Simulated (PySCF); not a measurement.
# O3 (ozone) at 6 levels

Wanted: a comparison of 6 runs (HF/3-21G, B2PLYP/def2-TZVPP, BHLYP/def2-TZVPP, M06-L/def2-TZVPP, SVWN5/def2-TZVPP, wB97M-V/def2-TZVPP) of O3 (ozone). The job is set up through a Python script.

The calculation is run with PySCF 2.14.0.

3 further runs of the same task are left out: 3 set aside as unsound or not needed. Runs told in other sessions of the task aren't counted.

**What is known from experiment.**

Q: Where does the antisymmetric stretch lie?
A: Infrared absorption in solid neon puts ν₃ at 1039 cm⁻¹ at 6.3 K [2] and at 1040.0 cm⁻¹ at 6.5 K [3]. Ozone formed when fragments of H₂O were deposited on a substrate at 10 K absorbs at 1040 cm⁻¹ [1]. These values agree within 1 cm⁻¹, although the surroundings differ.

Q: And the symmetric stretch?
A: A weak band at 1107 cm⁻¹, seen in neon at 6.3 K after laser vaporization of amorphous Mg₂SiO₄, is assigned to ν₁; the ν₁ + ν₃ combination was not seen [2].

Q: Can these bands be compared with harmonic frequencies?
A: Not directly. They are anharmonic fundamentals, and the harmonic values lie higher, by some 50 cm⁻¹ for ν₃ and 30 cm⁻¹ for ν₁.

Q: What are the rotational constants?
A: For gaseous ¹⁷O₃, high-resolution infrared spectra give A = 3.2955, B = 0.4154 and C = 0.3682 cm⁻¹ [4]. For ¹⁶O₃ the same paper quotes 3.5000, 0.4413 and 0.3909 cm⁻¹ from earlier work [4]. Both sets belong to the (001) state, with one quantum in ν₃, and so describe neither the ground state nor the equilibrium geometry. The heavier isotope accounts for the smaller constants of ¹⁷O₃.

Q: Where is the strong ultraviolet absorption?
A: The Hartley band was found at 257 nm in ozone ice, made at 22 K by irradiating a 1:1 mixture of solid O₂ and N₂ with 1 keV electrons [5]. This is a value for a molecular solid, not for the free molecule.

Sources

[1] "Water Formation through a Quantum Tunneling Surface Reaction, OH + H2, at 10 K" (2012, arXiv:1202.1035)
[2] "Cold condensation of dust in the ISM" (2015, arXiv:1502.00388)
[3] "Separate silicate and carbonaceous solids formed from mixed atomic and molecular species diffusing in neon ice" (2020, arXiv:2002.10728)
[4] "High Resolution Infrared Spectroscopy in Support of Ozone Atmospheric Monitoring and Validation of the Potential Energy Function" (2022, doi:10.3390/molecules27030911)
[5] "Vacuum ultraviolet photoabsorption spectroscopy of space-related ices: 1 keV electron irradiation of nitrogen- and oxygen-rich ices" (2020, arXiv:2008.01783)

The runs below aren't set against these values.

### 1 The structure to begin with

The species is O3 (3 atoms), meant as a singlet with charge 0. As SMILES, `O=[O+][O-]`. Geometry: relaxed at PBE0-D4/def2-TZVP.

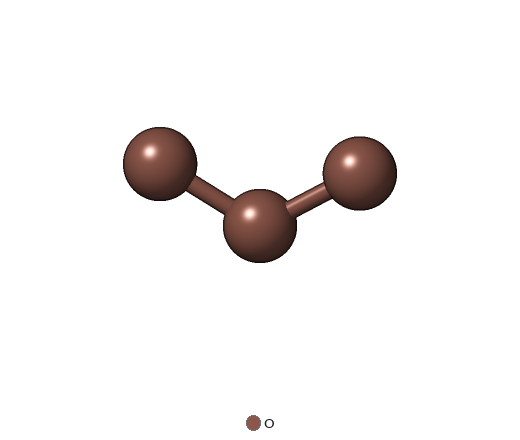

Viewed from a chosen angle; oxygen brown.

### 2 A single-point energy at HF/3-21G (run 1)

input.xyz reads:

```xyz
3

O      0.848700    -0.535900     0.409500
O     -0.228900    -0.317600    -0.159400
O     -0.619800     0.853500    -0.250100
```

run.py reads:

```python
from pyscf import gto, scf

mol = gto.Mole()
mol.atom = 'input.xyz'
mol.verbose = 3
mol.basis = '3-21g'
mol.max_memory = 1860
mol.build()

mf = scf.RHF(mol)
mf.conv_tol = 1e-10
mf.kernel()
if not mf.converged:
    mf = mf.newton().run(mf.mo_coeff, mf.mo_occ)

energy = mf.e_tot
print(f'total energy: {energy:.8f} hartree')
```

Run with:

```
OMP_NUM_THREADS=1 python run.py
```

The log of the run:

```text
converged SCF energy = -222.97844821766
total energy: -222.97844822 hartree
```

Run time: 0.72 s. Hardware: 1 thread of Arm Neoverse V1, shared host; peak memory 0.1 GiB.

### 3 A single-point energy at B2PLYP/def2-TZVPP (run 2)

geometry.xyz reads:

```xyz
3

O      0.848700    -0.535900     0.409500
O     -0.228900    -0.317600    -0.159400
O     -0.619800     0.853500    -0.250100
```

calc.py reads:

```python
from pyscf import gto, dft, mp

mol = gto.Mole()
mol.atom = 'geometry.xyz'
mol.max_memory = 1860
mol.basis = 'def2-tzvpp'
mol.verbose = 4
mol.charge = 0
mol.build()

mf = dft.RKS(mol, xc='0.53*HF + 0.47*B88, 0.73*LYP')
mf.grids.level = 5
mf.conv_tol = 1e-10
mf.kernel()
if not mf.converged:
    mf = mf.newton().run(mf.mo_coeff, mf.mo_occ)

pt = mp.MP2(mf, frozen=3).run()
etot = mf.e_tot + 0.27 * pt.e_corr
print('PT2 part  %.8f' % (0.27 * pt.e_corr))
print(f'total energy: {etot:.8f} hartree')
```

Run with:

```
OMP_NUM_THREADS=1 python calc.py
```

The log of the run:

```text
PySCF version 2.14.0

[INPUT] num. atoms = 3
[INPUT] num. electrons = 24
[INPUT] charge = 0
[INPUT] spin (= nelec alpha-beta = 2S) = 0
[INPUT] symmetry False subgroup None
[INPUT] Mole.unit = angstrom
[INPUT] Symbol           X                Y                Z      unit          X                Y                Z       unit  Magmom
[INPUT]  1 O      0.848700000000  -0.535900000000   0.409500000000 AA    1.603810561918  -1.012704230154   0.773842848009 Bohr   0.0
[INPUT]  2 O     -0.228900000000  -0.317600000000  -0.159400000000 AA   -0.432558309913  -0.600177017162  -0.301222344256 Bohr   0.0
[INPUT]  3 O     -0.619800000000   0.853500000000  -0.250100000000 AA   -1.171252252005   1.612881247316  -0.472620503754 Bohr   0.0

nuclear repulsion = 70.6416483617444
number of shells = 33
number of NR pGTOs = 138
number of NR cGTOs = 93
basis = def2-tzvpp
ecp = {}

******** <class 'pyscf.dft.rks.RKS'> ********
method = RKS
initial guess = minao
damping factor = 0
level_shift factor = 0
DIIS = <class 'pyscf.scf.diis.CDIIS'>
diis_start_cycle = 1
diis_space = 8
diis_damp = 0
SCF conv_tol = 1e-10
SCF conv_tol_grad = None
SCF max_cycles = 50
direct_scf = True
direct_scf_tol = 1e-13
XC library pyscf.dft.libxc version 7.0.0
    S. Lehtola, C. Steigemann, M. J.T. Oliveira, and M. A.L. Marques.,  SoftwareX 7, 1–5 (2018)
XC functionals = 0.53*HF + 0.47*B88, 0.73*LYP
    A. D. Becke.,  Phys. Rev. A 38, 3098 (1988)
    C. Lee, W. Yang, and R. G. Parr.,  Phys. Rev. B 37, 785 (1988)
    B. Miehlich, A. Savin, H. Stoll, and H. Preuss.,  Chem. Phys. Lett. 157, 200 (1989)
radial grids:
    Treutler-Ahlrichs [JCP 102, 346 (1995); DOI:10.1063/1.469408] (M4) radial grids

becke partition: Becke, JCP 88, 2547 (1988); DOI:10.1063/1.454033
pruning grids: <function nwchem_prune>
grids dens level: 5
symmetrized grids: False
atomic radii adjust function: <function treutler_atomic_radii_adjust>
small_rho_cutoff = 0
Set gradient conv threshold to 1e-05
Initial guess from minao.
tot grids = 128936
init E= -225.696070062407
  HOMO = -0.334045271981496  LUMO = -0.197513503684135  gap/eV = 3.71522
cycle= 1 E= -224.991502363654  delta_E= 0.705  |g|= 0.89  |ddm|= 1.74
  HOMO = -0.410216042438283  LUMO = -0.186388201204387  gap/eV = 6.09067
cycle= 2 E= -224.841901111569  delta_E= 0.15  |g|= 1.38  |ddm|= 0.858
  HOMO = -0.433959241726095  LUMO = -0.140526060412007  gap/eV = 7.98472
cycle= 3 E= -225.123486974516  delta_E= -0.282  |g|= 0.0538  |ddm|= 0.501
  HOMO = -0.419674198790412  LUMO = -0.123404397399796  gap/eV = 8.06191
cycle= 4 E= -225.124019511557  delta_E= -0.000533  |g|= 0.0209  |ddm|= 0.046
  HOMO = -0.423904542327835  LUMO = -0.126336030581982  gap/eV = 8.09725
cycle= 5 E= -225.124100092223  delta_E= -8.06e-05  |g|= 0.0043  |ddm|= 0.0164
  HOMO = -0.422945638810156  LUMO = -0.125340868691815  gap/eV = 8.09824
cycle= 6 E= -225.124105446956  delta_E= -5.35e-06  |g|= 0.000853  |ddm|= 0.00541
  HOMO = -0.423056721090838  LUMO = -0.125492959650572  gap/eV = 8.09712
cycle= 7 E= -225.124105779819  delta_E= -3.33e-07  |g|= 0.000531  |ddm|= 0.00184
  HOMO = -0.423057129610094  LUMO = -0.12548319285807  gap/eV = 8.09740
cycle= 8 E= -225.124105811498  delta_E= -3.17e-08  |g|= 0.000401  |ddm|= 0.000477
  HOMO = -0.42305480910397  LUMO = -0.125466482780482  gap/eV = 8.09779
cycle= 9 E= -225.124105846174  delta_E= -3.47e-08  |g|= 4.8e-05  |ddm|= 0.000284
  HOMO = -0.423057657173403  LUMO = -0.125466001934498  gap/eV = 8.09788
cycle= 10 E= -225.124105847127  delta_E= -9.53e-10  |g|= 1.14e-05  |ddm|= 6.49e-05
  HOMO = -0.423058597520245  LUMO = -0.125466419407694  gap/eV = 8.09790
cycle= 11 E= -225.124105847178  delta_E= -5.04e-11  |g|= 2.44e-06  |ddm|= 1.34e-05
  HOMO = -0.423058761695932  LUMO = -0.125466162179009  gap/eV = 8.09791
Extra cycle  E= -225.124105847177  delta_E= 5.12e-13  |g|= 2.79e-06  |ddm|= 2.31e-06
converged SCF energy = -225.124105847177

******** <class 'pyscf.mp.mp2.RMP2'> ********
nocc = 9, nmo = 90
frozen orbitals 3
E(RMP2) = -226.082729623184  E_corr = -0.958623776006877
E(SCS-RMP2) = -226.05128156302  E_corr = -0.927175715842484
E_corr(same-spin) = -0.25750709465281
E_corr(oppo-spin) = -0.701116681354067
PT2 part  -0.25882842
total energy: -225.38293427 hartree
```

Wall time 10 s (1 thread of Arm Neoverse V1, shared host); peak memory 0.44 GiB.

Runs 3 to 5 aren't shown in full; the table further down has their settings and results.

### 4 A single-point energy at wB97M-V/def2-TZVPP (run 6)

geometry.xyz, as its differences from that of step 3:

```diff
@@ -1,3 +1,3 @@
 3
-
+O3
 O      0.848700    -0.535900     0.409500
```

run.py reads:

```python
from pyscf import gto, dft

mol = gto.Mole()
mol.atom = 'geometry.xyz'
mol.max_memory = 1860
mol.charge = 0
mol.verbose = 3
mol.basis = 'def2-tzvpp'
mol.build()

mf = dft.RKS(mol)
mf.xc = 'wb97m-v'
mf.grids.level = 5
mf.nlcgrids.level = 1
mf.conv_tol = 1e-10
mf.kernel()
if not mf.converged:
    mf = mf.newton().run(mf.mo_coeff, mf.mo_occ)

e_final = mf.e_tot
print('E = %.10f Eh' % e_final)
```

Run with:

```
OMP_NUM_THREADS=1 python run.py
```

The log of the run:

```text
converged SCF energy = -225.45288325246
E = -225.4528832525 Eh
```

Run time: 36 s. Hardware: 1 thread of Arm Neoverse V1, shared host; peak memory 0.48 GiB.

### 5 Overview of the runs

| run | level | frozen core orbitals | integration grid | energy (Eh) | dipole moment (D) | HOMO energy (eV) | LUMO energy (eV) | wall time |
| --- | --- | --- | --- | --- | --- | --- | --- | --- |
| 1 | HF/3-21G | – | – | -222.978448 | 0.59 | -13.00 | -0.67 | 0.72 s |
| 2 | B2PLYP/def2-TZVPP | 3 | 5 | -225.382934 | 0.75 | -11.51 | -3.41 | 10 s |
| 3 | BHLYP/def2-TZVPP | – | 5 | -225.370025 | 0.74 | -11.62 | -3.80 | 9.6 s |
| 4 | M06-L/def2-TZVPP | – | 5 | -225.487710 | 0.68 | -7.84 | -5.62 | 19 s |
| 5 | SVWN5/def2-TZVPP | – | 5 | -223.961762 | 0.65 | -7.92 | -6.06 | 5.7 s |
| 6 | wB97M-V/def2-TZVPP | – | 5 | -225.452883 | 0.73 | -12.19 | -2.34 | 36 s |

### 6 Results

| quantity | value |
| --- | --- |
| run 6: total energy | -225.45288 Eh |
| run 6: dipole moment | 0.73 D |
| run 6: HOMO energy | -12.19 eV |
| run 6: LUMO energy | -2.34 eV |
| run 6: HOMO–LUMO gap | 9.85 eV |

The dipole moment (its size) runs from 0.59 D (HF/3-21G) to 0.75 D (B2PLYP/def2-TZVPP). The two ends differ in method and basis. A double hybrid's value is that of its SCF part. The HOMO–LUMO gap runs from 1.86 eV (SVWN5/def2-TZVPP) to 12.33 eV (HF/3-21G). Totals of different functionals can't be ranked against each other. All runs together took 81 s, the longest 36 s.
